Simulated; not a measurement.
# Charge states of Si_Hf in HfO₂

Si on a Hf site (Si_Hf) in HfO₂ (P2₁/c), in a supercell of 96 atoms. The total energies were computed with r²SCAN. Formation energies are given with chemical potentials of the pure elements. For Hf that is the Hf-rich limit. Other conditions shift all charge states alike, by an amount that depends on the compounds of Si too. The solid line is the lowest formation energy, dotted lines continue each charge state, and the slope is the charge.

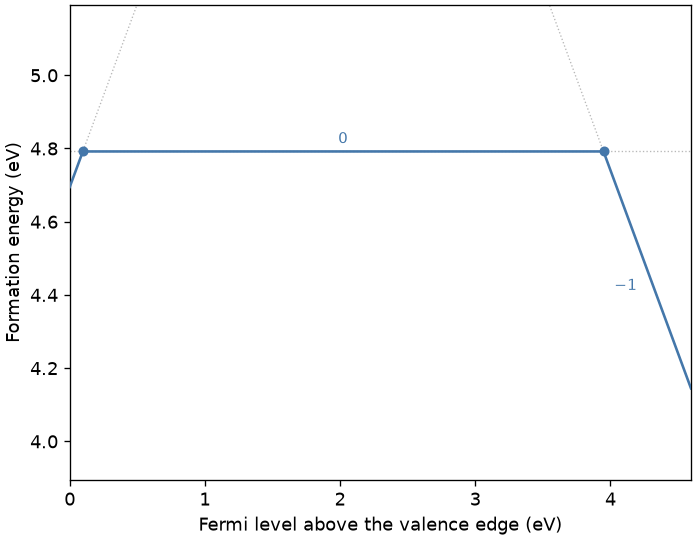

From the valence edge to the conduction edge the lowest charge state goes +1 → 0 → −1. The transition levels are ε(+1/0) = 0.10 eV and ε(0/−1) = 3.95 eV, counted from the valence edge. ε(+1/0) lies so close to a band edge that a cell of 96 atoms can't tell it from a shallow level.

Charge states from +1 to −1 were run. The corrections for finite cell size reach 0.35 eV. The gap is 4.60 eV in r²SCAN, as a rule still less than the measured one. Si is taken from the pure element. If one of its compounds is more stable under these conditions, the defect costs more, by the same amount in every charge state.

Measured cost of this study's runs, whether or not they are used above, on shared hosts:

| run | level | formula | atoms | charge | k-mesh | cutoff | hardware | runs | wall time |
| --- | --- | --- | --- | --- | --- | --- | --- | --- | --- |
| relaxation of atoms | r2SCAN, spin-polarised | Hf31SiO64 | 96 | -1 | 1×1×1 | 500 eV | 1 × NVIDIA H100 80GB HBM3 with 5 threads of AMD EPYC 7R13 (Zen 3) | 1 | 40 s |
| relaxation of atoms | r2SCAN | Hf31SiO64 | 96 | 0 | 1×1×1 | 500 eV | 1 × NVIDIA H100 80GB HBM3 with 5 threads of AMD EPYC 7R13 (Zen 3) | 1 | 26 s |
| relaxation of atoms | r2SCAN, spin-polarised | Hf31SiO64 | 96 | +1 | 1×1×1 | 500 eV | 1 × NVIDIA H100 80GB HBM3 with 5 threads of AMD EPYC 7R13 (Zen 3) | 1 | 62 s |
| relaxation of atoms | r2SCAN | HfO2 | 24 | 0 | 1×2×2 | 500 eV | 5 threads of AMD EPYC 7R13 (Zen 3) | 1 | 13 s |
| SCF and bands | r2SCAN | HfO2 | 12 | 0 | 6×6×6 | 500 eV | 5 threads of AMD EPYC 7R13 (Zen 3) | 2 | 50 s each |
| SCF and fields at the nuclei, from a saved state | r2SCAN, spin-polarised | Hf31SiO64 | 96 | -1 | 2×2×2 | 500 eV | 1 × NVIDIA H100 80GB HBM3 with 5 threads of AMD EPYC 7R13 (Zen 3) | 1 | 46 s |
| SCF, from a saved state | r2SCAN | Hf31SiO64 | 96 | 0 | 2×2×2 | 500 eV | 1 × NVIDIA H100 80GB HBM3 with 5 threads of AMD EPYC 7R13 (Zen 3) | 3 | 8.5 to 17 s each |
| SCF and fields at the nuclei, from a saved state | r2SCAN, spin-polarised | Hf31SiO64 | 96 | +1 | 2×2×2 | 500 eV | 1 × NVIDIA H100 80GB HBM3 with 5 threads of AMD EPYC 7R13 (Zen 3) | 1 | 46 s |
| SCF | r2SCAN | HfO2 | 24 | 0 | 2×4×4 | 500 eV | 5 threads of AMD EPYC 7R13 (Zen 3) | 1 | 15 s |
| place-levels (post-processing) | r2SCAN | Hf31SiO64 | 96 | 0 | – | – | 5 threads of AMD EPYC 7R13 (Zen 3) | 1 | 0.47 s |

Each time is that of one step. Some steps read the files of earlier runs, which need not all be listed here.
